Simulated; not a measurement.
# C8H16N2OZr: single points with varied inputs

How do the results and run time of C8H16N2OZr respond when the settings are drawn wide?

Method: the settings change from run to run; program: unnamed code, Gaussian basis.

## 1. The molecule

The structure was relaxed beforehand with PBE0-D4 in a triple-zeta def2 set. Zr takes a core potential in def2 sets; no spin-orbit term is included.

SMILES `C[O][Zr]1234([NH2])([N](C)C)[C@H]5[C@@H]1[C@@H]2[C@@H]3[C@H]54`, 28 atoms, charge 0, spin multiplicity 1.

Atoms are counted from 1 here; the program's logs count them from 0.

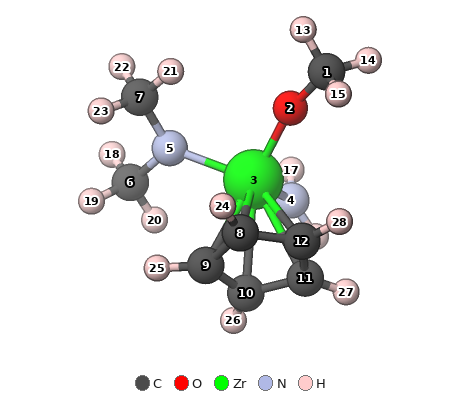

The geometry (carbon dark grey, oxygen red, zirconium green, nitrogen light blue, hydrogen pink); atoms are numbered from 1 in the order of the file.

Coordinates:

```xyz
28

C    -1.4467   -1.4892   -2.6692
O    -1.1597   -0.8396   -1.4819
Zr   -0.2880   -0.3756    0.1823
N    -1.3426   -1.1091    1.7948
N    -0.6442    1.6428    0.2932
C    -0.4150    2.3806    1.5080
C    -0.9062    2.5091   -0.8261
C     2.0550   -0.6245   -0.7060
C     2.1734    0.0297    0.5417
C     1.8041   -0.8871    1.5454
C     1.4704   -2.1107    0.9201
C     1.6350   -1.9510   -0.4674
H    -1.8319   -0.7809   -3.4125
H    -2.2062   -2.2655   -2.5178
H    -0.5522   -1.9667   -3.0911
H    -1.0877   -1.7982    2.4845
H    -2.3122   -0.8556    1.9371
H    -1.2794    3.0133    1.7620
H     0.4610    3.0459    1.4344
H    -0.2526    1.7021    2.3504
H    -1.0979    1.9258   -1.7297
H    -1.7888    3.1415   -0.6443
H    -0.0633    3.1885   -1.0331
H     2.2522   -0.1850   -1.6737
H     2.4763    1.0550    0.6947
H     1.7704   -0.6880    2.6065
H     1.1368   -3.0083    1.4197
H     1.4403   -2.6994   -1.2219
```

## 2. HF/def2-TZVP

This run has multiplicity 3, restricted open-shell orbitals, the search for lower states set to light.

File in.yaml:

```yaml
crystal:
  periodic: [false, false, false]
  atoms:
    - {symbol: C, position_ang: [-1.446718, -1.489242, -2.669236]}
    - {symbol: O, position_ang: [-1.159680, -0.839625, -1.481854]}
    - {symbol: Zr, position_ang: [-0.288023, -0.375565, 0.182300]}
    - {symbol: N, position_ang: [-1.342639, -1.109090, 1.794752]}
    - {symbol: N, position_ang: [-0.644229, 1.642755, 0.293178]}
    - {symbol: C, position_ang: [-0.415012, 2.380556, 1.508050]}
    - {symbol: C, position_ang: [-0.906185, 2.509136, -0.826112]}
    - {symbol: C, position_ang: [2.054978, -0.624514, -0.706033]}
    - {symbol: C, position_ang: [2.173373, 0.029713, 0.541712]}
    - {symbol: C, position_ang: [1.804097, -0.887067, 1.545415]}
    - {symbol: C, position_ang: [1.470366, -2.110698, 0.920073]}
    - {symbol: C, position_ang: [1.635042, -1.950955, -0.467390]}
    - {symbol: H, position_ang: [-1.831942, -0.780872, -3.412488]}
    - {symbol: H, position_ang: [-2.206242, -2.265538, -2.517836]}
    - {symbol: H, position_ang: [-0.552225, -1.966679, -3.091110]}
    - {symbol: H, position_ang: [-1.087740, -1.798234, 2.484506]}
    - {symbol: H, position_ang: [-2.312169, -0.855557, 1.937083]}
    - {symbol: H, position_ang: [-1.279403, 3.013281, 1.762011]}
    - {symbol: H, position_ang: [0.461001, 3.045905, 1.434351]}
    - {symbol: H, position_ang: [-0.252641, 1.702111, 2.350377]}
    - {symbol: H, position_ang: [-1.097894, 1.925816, -1.729657]}
    - {symbol: H, position_ang: [-1.788832, 3.141461, -0.644293]}
    - {symbol: H, position_ang: [-0.063259, 3.188503, -1.033101]}
    - {symbol: H, position_ang: [2.252152, -0.185033, -1.673704]}
    - {symbol: H, position_ang: [2.476298, 1.055039, 0.694670]}
    - {symbol: H, position_ang: [1.770430, -0.687990, 2.606484]}
    - {symbol: H, position_ang: [1.136834, -3.008253, 1.419692]}
    - {symbol: H, position_ang: [1.440273, -2.699355, -1.221871]}
basis:
  gaussian: {orbitals: def2-TZVP}
magnetization: {spin_polarized: false, initial_magnetization: 2}
hamiltonian: {xc: {name: HF}}
scf: {lower_state_search: light}
output: {forces: true}
```

Started as:

```bash
> dft run in.yaml --threads 11 --pin off --events-out ev --progress --plain --max-ram 174080MiB --backend cuda --devices 0, --max-vram 75GiB
```

Log, cut to the lines that bear on the results:

```text
Functional definition: HF
  name "HF"
  cite "Fock, Z. Phys. 61, 126 (1930) doi:10.1007/BF01340294"
  parent pbe
[...]
3569 factors; their error is unknown
[...]
mean field -14768.18186935 eV, -542.7206734655 hartree, gradient 4.4e-6 eV, S^2 2.000000; 4 other end points of the search recorded, 0 dependent functions left out
[...]
reference -14768.18186935 eV, -542.7206734655 hartree; 50, 48 occupied and 427, 429 virtual orbitals, 3569 factors
Total energy: -14768.18186935 eV, -542.7206734655 hartree
Atom 0 at    -1.446718    -1.489242    -2.669236 Å, force    -0.027851     0.178516     0.340305 eV/Å
Atom 1 at    -1.159680    -0.839625    -1.481854 Å, force    -1.121463    -0.667034    -1.790970 eV/Å
Atom 2 at    -0.288023    -0.375565     0.182300 Å, force     1.750144    -5.797196    -0.759963 eV/Å
Atom 3 at    -1.342639    -1.109090     1.794752 Å, force    -1.975785    -0.026029     1.514435 eV/Å
Atom 4 at    -0.644229     1.642755     0.293178 Å, force    -0.431963     5.810362     0.641047 eV/Å
Atom 5 at    -0.415012     2.380556     1.508050 Å, force    -0.200838     0.560409     1.350851 eV/Å
Atom 6 at    -0.906185     2.509136    -0.826112 Å, force    -0.340515     0.549612    -1.152129 eV/Å
Atom 7 at     2.054978    -0.624514    -0.706033 Å, force     0.818455     0.108211    -0.369211 eV/Å
Atom 8 at     2.173373     0.029713     0.541712 Å, force     0.163073    -0.048807    -0.113942 eV/Å
[...]
Atom 12 at    -1.831942    -0.780872    -3.412488 Å, force     0.088785    -0.224806     0.110464 eV/Å
Atom 13 at    -2.206242    -2.265538    -2.517836 Å, force     0.206316     0.195476    -0.094094 eV/Å
Atom 14 at    -0.552225    -1.966679    -3.091110 Å, force    -0.268369     0.133123     0.101892 eV/Å
Atom 15 at    -1.087740    -1.798234     2.484506 Å, force    -0.267015     0.271730    -0.460836 eV/Å
Atom 16 at    -2.312169    -0.855557     1.937083 Å, force     0.461999    -0.260451     0.443225 eV/Å
Atom 17 at    -1.279403     3.013281     1.762011 Å, force     0.311754    -0.260132    -0.259813 eV/Å
Atom 18 at     0.461001     3.045905     1.434351 Å, force    -0.446362    -0.432770    -0.291220 eV/Å
Atom 19 at    -0.252641     1.702111     2.350377 Å, force    -0.087688     0.218365    -0.470867 eV/Å
Atom 20 at    -1.097894     1.925816    -1.729657 Å, force     0.122642     0.138942     0.472780 eV/Å
Atom 21 at    -1.788832     3.141461    -0.644293 Å, force     0.415585    -0.353937     0.141171 eV/Å
Atom 22 at    -0.063259     3.188503    -1.033101 Å, force    -0.264104    -0.438661     0.348923 eV/Å
Atom 23 at     2.252152    -0.185033    -1.673704 Å, force     0.047902    -0.185497     0.341017 eV/Å
Atom 24 at     2.476298     1.055039     0.694670 Å, force     0.060818    -0.325010    -0.034826 eV/Å
Atom 25 at     1.770430    -0.687990     2.606484 Å, force     0.025162    -0.091598    -0.354298 eV/Å
Atom 26 at     1.136834    -3.008253     1.419692 Å, force     0.106611     0.329743    -0.162358 eV/Å
Atom 27 at     1.440273    -2.699355    -1.221871 Å, force     0.052997     0.271884     0.265310 eV/Å
Dipole moment:    -0.164590     1.220375     0.004116 e Å
```

It took 24 s on 1 × H100 with 11 threads of AMD EPYC 7R13, shared host; peak host memory 1.4 GiB.

Largest force 6.103 eV/Å, dipole 5.91 D.

## 3. CAM-B3LYP/def2-TZVPP

This run has multiplicity 3, restricted open-shell orbitals, coordinates scaled by 0.92.

File in.yaml:

```yaml
crystal:
  periodic: [false, false, false]
  atoms:
    - {symbol: C, position_ang: [-1.330980, -1.370103, -2.455697]}
    - {symbol: O, position_ang: [-1.066906, -0.772455, -1.363306]}
    - {symbol: Zr, position_ang: [-0.264981, -0.345520, 0.167716]}
    - {symbol: N, position_ang: [-1.235228, -1.020362, 1.651172]}
    - {symbol: N, position_ang: [-0.592691, 1.511335, 0.269724]}
    - {symbol: C, position_ang: [-0.381811, 2.190111, 1.387406]}
    - {symbol: C, position_ang: [-0.833690, 2.308405, -0.760023]}
    - {symbol: C, position_ang: [1.890580, -0.574553, -0.649550]}
    - {symbol: C, position_ang: [1.999503, 0.027336, 0.498375]}
    - {symbol: C, position_ang: [1.659769, -0.816102, 1.421782]}
    - {symbol: C, position_ang: [1.352736, -1.941842, 0.846468]}
    - {symbol: C, position_ang: [1.504238, -1.794879, -0.429999]}
    - {symbol: H, position_ang: [-1.685387, -0.718402, -3.139489]}
    - {symbol: H, position_ang: [-2.029743, -2.084295, -2.316409]}
    - {symbol: H, position_ang: [-0.508047, -1.809344, -2.843821]}
    - {symbol: H, position_ang: [-1.000721, -1.654375, 2.285745]}
    - {symbol: H, position_ang: [-2.127195, -0.787113, 1.782116]}
    - {symbol: H, position_ang: [-1.177051, 2.772219, 1.621050]}
    - {symbol: H, position_ang: [0.424121, 2.802233, 1.319603]}
    - {symbol: H, position_ang: [-0.232430, 1.565942, 2.162347]}
    - {symbol: H, position_ang: [-1.010063, 1.771751, -1.591284]}
    - {symbol: H, position_ang: [-1.645726, 2.890144, -0.592749]}
    - {symbol: H, position_ang: [-0.058198, 2.933423, -0.950453]}
    - {symbol: H, position_ang: [2.071979, -0.170230, -1.539807]}
    - {symbol: H, position_ang: [2.278194, 0.970636, 0.639096]}
    - {symbol: H, position_ang: [1.628795, -0.632951, 2.397965]}
    - {symbol: H, position_ang: [1.045887, -2.767593, 1.306117]}
    - {symbol: H, position_ang: [1.325051, -2.483406, -1.124122]}
basis:
  gaussian: {orbitals: def2-TZVPP}
magnetization: {spin_polarized: false, initial_magnetization: 2}
hamiltonian: {xc: {name: CAM-B3LYP}}
```

Launched as before.

Log, cut to the lines that bear on the results:

```text
Functional definition: CAM-B3LYP
  name "CAM-B3LYP"
  cite "Yanai, Tew & Handy, Chem. Phys. Lett. 393, 51 (2004) doi:10.1016/j.cplett.2004.06.011"
  cite "Iikura, Tsuneda, Yanai & Hirao, J. Chem. Phys. 115, 3540 (2001) doi:10.1063/1.1383587"
  cite "Becke, Phys. Rev. A 38, 3098 (1988) doi:10.1103/PhysRevA.38.3098"
  cite "Lee, Yang & Parr, Phys. Rev. B 37, 785 (1988) doi:10.1103/PhysRevB.37.785"
  cite "Vosko, Wilk & Nusair, Can. J. Phys. 58, 1200 (1980) doi:10.1139/p80-159"
[...]
  # Exact exchange under (alpha + beta erf(omega r))/r, Becke's under what is left of 1/r.
[...]
3191 factors; their error is unknown
860 factors; integrals over basis functions are off by at most 6.4e-6 eV
[...]
mean field -14853.63739457 eV, -545.8611060936 hartree, gradient 8.6e-6 eV, S^2 2.000000; 8 other end points of the search recorded, 0 dependent functions left out
reference -14853.63759313 eV, -545.8611133904 hartree; 50, 48 occupied and 571, 573 virtual orbitals, 3191 factors
Total energy: -14853.63759313 eV, -545.8611133904 hartree
```

Wall time 19 s (1 × H100 with 11 threads of AMD EPYC 7R13, shared host); peak host memory 1.8 GiB.

## 4. HSE06/def2-SVP

Options: charge -1, multiplicity 2, D4 dispersion, the search for lower states set to light.

File in.yaml:

```yaml
crystal:
  periodic: [false, false, false]
  atoms:
    - {symbol: C, position_ang: [-1.446718, -1.489242, -2.669236]}
    - {symbol: O, position_ang: [-1.159680, -0.839625, -1.481854]}
    - {symbol: Zr, position_ang: [-0.288023, -0.375565, 0.182300]}
    - {symbol: N, position_ang: [-1.342639, -1.109090, 1.794752]}
    - {symbol: N, position_ang: [-0.644229, 1.642755, 0.293178]}
    - {symbol: C, position_ang: [-0.415012, 2.380556, 1.508050]}
    - {symbol: C, position_ang: [-0.906185, 2.509136, -0.826112]}
    - {symbol: C, position_ang: [2.054978, -0.624514, -0.706033]}
    - {symbol: C, position_ang: [2.173373, 0.029713, 0.541712]}
    - {symbol: C, position_ang: [1.804097, -0.887067, 1.545415]}
    - {symbol: C, position_ang: [1.470366, -2.110698, 0.920073]}
    - {symbol: C, position_ang: [1.635042, -1.950955, -0.467390]}
    - {symbol: H, position_ang: [-1.831942, -0.780872, -3.412488]}
    - {symbol: H, position_ang: [-2.206242, -2.265538, -2.517836]}
    - {symbol: H, position_ang: [-0.552225, -1.966679, -3.091110]}
    - {symbol: H, position_ang: [-1.087740, -1.798234, 2.484506]}
    - {symbol: H, position_ang: [-2.312169, -0.855557, 1.937083]}
    - {symbol: H, position_ang: [-1.279403, 3.013281, 1.762011]}
    - {symbol: H, position_ang: [0.461001, 3.045905, 1.434351]}
    - {symbol: H, position_ang: [-0.252641, 1.702111, 2.350377]}
    - {symbol: H, position_ang: [-1.097894, 1.925816, -1.729657]}
    - {symbol: H, position_ang: [-1.788832, 3.141461, -0.644293]}
    - {symbol: H, position_ang: [-0.063259, 3.188503, -1.033101]}
    - {symbol: H, position_ang: [2.252152, -0.185033, -1.673704]}
    - {symbol: H, position_ang: [2.476298, 1.055039, 0.694670]}
    - {symbol: H, position_ang: [1.770430, -0.687990, 2.606484]}
    - {symbol: H, position_ang: [1.136834, -3.008253, 1.419692]}
    - {symbol: H, position_ang: [1.440273, -2.699355, -1.221871]}
basis:
  gaussian: {orbitals: def2-SVP}
total_charge: -1
magnetization: {spin_polarized: true, initial_magnetization: 1}
hamiltonian: {xc: {name: HSE06}, dispersion: d4}
scf: {lower_state_search: light}
output: {forces: true}
```

Started as:

```bash
> dft run in.yaml --threads 11 --pin off --events-out ev --progress --plain --max-ram 174080MiB --backend cpu
```

Log:

```text
Functional definition: HSE06
  name "HSE06"
  cite "Heyd, Scuseria & Ernzerhof, J. Chem. Phys. 118, 8207 (2003) doi:10.1063/1.1564060"
  cite "Krukau, Vydrov, Izmaylov & Scuseria, J. Chem. Phys. 125, 224106 (2006) doi:10.1063/1.2404663"
  cite "Heyd & Scuseria, J. Chem. Phys. 120, 7274 (2004) doi:10.1063/1.1668634"
  cite "Ernzerhof & Perdew, J. Chem. Phys. 109, 3313 (1998) doi:10.1063/1.476928"
  cite "Perdew, Burke & Ernzerhof, Phys. Rev. Lett. 77, 3865 (1996) doi:10.1103/PhysRevLett.77.3865"
  parent pbe
  parameter a = 0.25
  parameter omega = 0.11/bohr
  # The whole range is PBE's own exchange, as in plane waves. The composition of these papers is wPBEh.
  exchange = pbe_x - a*pbe_x_sr(omega) + a*exact_x_sr(omega)
  correlation = pbe_c
2738 factors; integrals over basis functions are off by at most 1.5e-3 eV
199 factors; integrals over basis functions are off by at most 2.7e-7 eV
mean field evaluation 1: about -14818.8113 eV, gradient 6.5e1 eV
mean field evaluation 2: about -14774.2444 eV, gradient 1.2e2 eV
mean field evaluation 4: about -14837.0689 eV, gradient 2.0e1 eV
mean field evaluation 8: about -14839.3876 eV, gradient 1.1e0 eV
mean field evaluation 16: about -14840.0495 eV, gradient 8.0e-2 eV
mean field evaluation 32: about -14840.0496 eV, gradient 5.2e-5 eV
mean field evaluation 64: about -14839.6887 eV, gradient 3.6e0 eV
mean field evaluation 96: about -14839.6668 eV, gradient 1.1e0 eV
mean field -14840.04961167 eV, -545.3617642821 hartree, gradient 3.7e-6 eV, S^2 0.752835; 10 other end points of the search recorded, 0 dependent functions left out
the calculation of the forces begins
reference -14840.04972055 eV, -545.3617682833 hartree; 50, 49 occupied and 215, 216 virtual orbitals, 2738 factors
Total energy: -14840.73465135 eV, -545.3869390258 hartree
Atom 0 at    -1.446718    -1.489242    -2.669236 Å, force     0.342160     0.863108     1.450725 eV/Å
Atom 1 at    -1.159680    -0.839625    -1.481854 Å, force    -1.060328    -0.347225    -2.349222 eV/Å
Atom 2 at    -0.288023    -0.375565     0.182300 Å, force     1.478937    -1.526611     1.531468 eV/Å
Atom 3 at    -1.342639    -1.109090     1.794752 Å, force    -0.514185     0.366269    -0.053621 eV/Å
Atom 4 at    -0.644229     1.642755     0.293178 Å, force    -0.073666     0.811914    -0.150268 eV/Å
Atom 5 at    -0.415012     2.380556     1.508050 Å, force    -0.188981    -0.315790    -0.639626 eV/Å
Atom 6 at    -0.906185     2.509136    -0.826112 Å, force     0.104840    -0.374900     0.605854 eV/Å
Atom 7 at     2.054978    -0.624514    -0.706033 Å, force     0.591877     0.537667    -0.600852 eV/Å
Atom 8 at     2.173373     0.029713     0.541712 Å, force    -0.183633     0.125092     0.325863 eV/Å
Atom 9 at     1.804097    -0.887067     1.545415 Å, force     0.312736    -0.130732    -0.075486 eV/Å
Atom 10 at     1.470366    -2.110698     0.920073 Å, force     0.028528     0.263409     0.281365 eV/Å
Atom 11 at     1.635042    -1.950955    -0.467390 Å, force    -0.480048    -0.338682    -0.197547 eV/Å
Atom 12 at    -1.831942    -0.780872    -3.412488 Å, force    -0.177556     0.184893    -0.448980 eV/Å
Atom 13 at    -2.206242    -2.265538    -2.517836 Å, force    -0.351185    -0.438866    -0.026937 eV/Å
Atom 14 at    -0.552225    -1.966679    -3.091110 Å, force     0.294764    -0.247668    -0.222782 eV/Å
Atom 15 at    -1.087740    -1.798234     2.484506 Å, force     0.127625    -0.355410     0.298027 eV/Å
Atom 16 at    -2.312169    -0.855557     1.937083 Å, force    -0.149362    -0.078230     0.186072 eV/Å
Atom 17 at    -1.279403     3.013281     1.762011 Å, force    -0.355819     0.381854     0.188061 eV/Å
Atom 18 at     0.461001     3.045905     1.434351 Å, force     0.343652     0.305360     0.043604 eV/Å
Atom 19 at    -0.252641     1.702111     2.350377 Å, force     0.048761    -0.197368     0.158311 eV/Å
Atom 20 at    -1.097894     1.925816    -1.729657 Å, force    -0.046947    -0.202816    -0.221460 eV/Å
Atom 21 at    -1.788832     3.141461    -0.644293 Å, force    -0.356996     0.374745    -0.027610 eV/Å
Atom 22 at    -0.063259     3.188503    -1.033101 Å, force     0.295471     0.335334    -0.159649 eV/Å
Atom 23 at     2.252152    -0.185033    -1.673704 Å, force     0.192190     0.118350    -0.305741 eV/Å
Atom 24 at     2.476298     1.055039     0.694670 Å, force     0.081877     0.363416     0.081187 eV/Å
Atom 25 at     1.770430    -0.687990     2.606484 Å, force    -0.047111     0.084970     0.368468 eV/Å
Atom 26 at     1.136834    -3.008253     1.419692 Å, force    -0.191726    -0.301704     0.186679 eV/Å
Atom 27 at     1.440273    -2.699355    -1.221871 Å, force    -0.065875    -0.260380    -0.225904 eV/Å
Dipole moment:     0.129291     0.298551    -0.242671 e Å
```

It took 29 s on 11 threads of AMD EPYC 7R13, shared host; peak memory 1.8 GiB.

Largest force 2.620 eV/Å, ⟨S²⟩ 0.753.

## 5. wB97/def2-TZVPP

Edit in.yaml of step 4 so:

```diff
@@ -32,7 +32,3 @@
 basis:
-  gaussian: {orbitals: def2-SVP}
-total_charge: -1
-magnetization: {spin_polarized: true, initial_magnetization: 1}
-hamiltonian: {xc: {name: HSE06}, dispersion: d4}
-scf: {lower_state_search: light}
-output: {forces: true}
+  gaussian: {orbitals: def2-TZVPP}
+hamiltonian: {xc: {name: wB97}}
```

Started as:

```bash
> dft run in.yaml --threads 11 --pin off --events-out ev --progress --plain --max-ram 174080MiB --backend cuda --devices 0, --max-vram 75GiB
```

Log, cut to the lines that bear on the results:

```text
Functional definition: wB97
  name "wB97"
  cite "Chai & Head-Gordon, J. Chem. Phys. 128, 084106 (2008) doi:10.1063/1.2834918"
  cite "Becke, J. Chem. Phys. 107, 8554 (1997) doi:10.1063/1.475007"
[...]
  # The coefficients of nought are those of the uniform gas.
[...]
      + integral(e_c_pw_opposite_spin*poly(b97_u_opposite, 1, cos1, cos2, cos3, cos4))
3157 factors; their error is unknown
1036 factors; integrals over basis functions are off by at most 2.0e-5 eV
[...]
mean field -14871.14593405 eV, -546.5045330515 hartree, gradient 3.6e-5 eV, S^2 0.000000; 0 other end points of the search recorded, 0 dependent functions left out
reference -14871.14591427 eV, -546.5045323249 hartree; 49, 49 occupied and 572, 572 virtual orbitals, 3157 factors
Total energy: -14871.14591427 eV, -546.5045323249 hartree
```

It took 8.5 s on 1 × H100 with 11 threads of AMD EPYC 7R13, shared host; peak host memory 1.4 GiB.

## 6. HF/def2-TZVPD

Set apart from the defaults: atoms shaken by 0.03 Å.

File in.yaml:

```yaml
crystal:
  periodic: [false, false, false]
  atoms:
    - {symbol: C, position_ang: [-1.448626, -1.496060, -2.692685]}
    - {symbol: O, position_ang: [-1.134767, -0.851606, -1.516135]}
    - {symbol: Zr, position_ang: [-0.319604, -0.351037, 0.195408]}
    - {symbol: N, position_ang: [-1.337253, -1.117196, 1.805991]}
    - {symbol: N, position_ang: [-0.671118, 1.598858, 0.380145]}
    - {symbol: C, position_ang: [-0.373279, 2.351654, 1.528214]}
    - {symbol: C, position_ang: [-0.873788, 2.544985, -0.792489]}
    - {symbol: C, position_ang: [2.051709, -0.626162, -0.682811]}
    - {symbol: C, position_ang: [2.167155, 0.072984, 0.532274]}
    - {symbol: C, position_ang: [1.838231, -0.907302, 1.577849]}
    - {symbol: C, position_ang: [1.411899, -2.092431, 0.866713]}
    - {symbol: C, position_ang: [1.615419, -1.936132, -0.465408]}
    - {symbol: H, position_ang: [-1.828709, -0.762471, -3.355502]}
    - {symbol: H, position_ang: [-2.284174, -2.247114, -2.521079]}
    - {symbol: H, position_ang: [-0.535278, -1.986507, -3.118001]}
    - {symbol: H, position_ang: [-1.034627, -1.844385, 2.479952]}
    - {symbol: H, position_ang: [-2.290641, -0.904860, 2.013086]}
    - {symbol: H, position_ang: [-1.268679, 3.042123, 1.820027]}
    - {symbol: H, position_ang: [0.444311, 2.983198, 1.488189]}
    - {symbol: H, position_ang: [-0.269404, 1.697398, 2.343473]}
    - {symbol: H, position_ang: [-1.084738, 1.997766, -1.676921]}
    - {symbol: H, position_ang: [-1.776203, 3.161785, -0.666665]}
    - {symbol: H, position_ang: [-0.041902, 3.139233, -1.010769]}
    - {symbol: H, position_ang: [2.297572, -0.223698, -1.654332]}
    - {symbol: H, position_ang: [2.385632, 1.053241, 0.686545]}
    - {symbol: H, position_ang: [1.832761, -0.711638, 2.534074]}
    - {symbol: H, position_ang: [1.134616, -3.004310, 1.498371]}
    - {symbol: H, position_ang: [1.387638, -2.675940, -1.206648]}
basis:
  gaussian: {orbitals: def2-TZVPD}
hamiltonian: {xc: {name: HF}}
```

Same command.

Log:

```text
Functional definition: HF
  name "HF"
  cite "Fock, Z. Phys. 61, 126 (1930) doi:10.1007/BF01340294"
  parent pbe
  exchange = exact_x
  correlation = 0
3888 factors; their error is unknown
mean field evaluation 1: about -14758.3653 eV, gradient 7.4e1 eV
mean field evaluation 2: about -14766.7722 eV, gradient 4.5e1 eV
mean field evaluation 4: about -14770.6863 eV, gradient 2.7e0 eV
mean field evaluation 8: about -14770.7046 eV, gradient 5.2e-2 eV
mean field -14770.95640562 eV, -542.8226357929 hartree, gradient 4.1e-5 eV, S^2 0.000000; 0 other end points of the search recorded, 0 dependent functions left out
reference -14770.95640562 eV, -542.8226357929 hartree; 49, 49 occupied and 545, 545 virtual orbitals, 3888 factors
Total energy: -14770.95640562 eV, -542.8226357929 hartree
```

It took 6 s on 1 × H100 with 11 threads of AMD EPYC 7R13, shared host; peak host memory 1.2 GiB.

(Continued in part 2 of 2.)
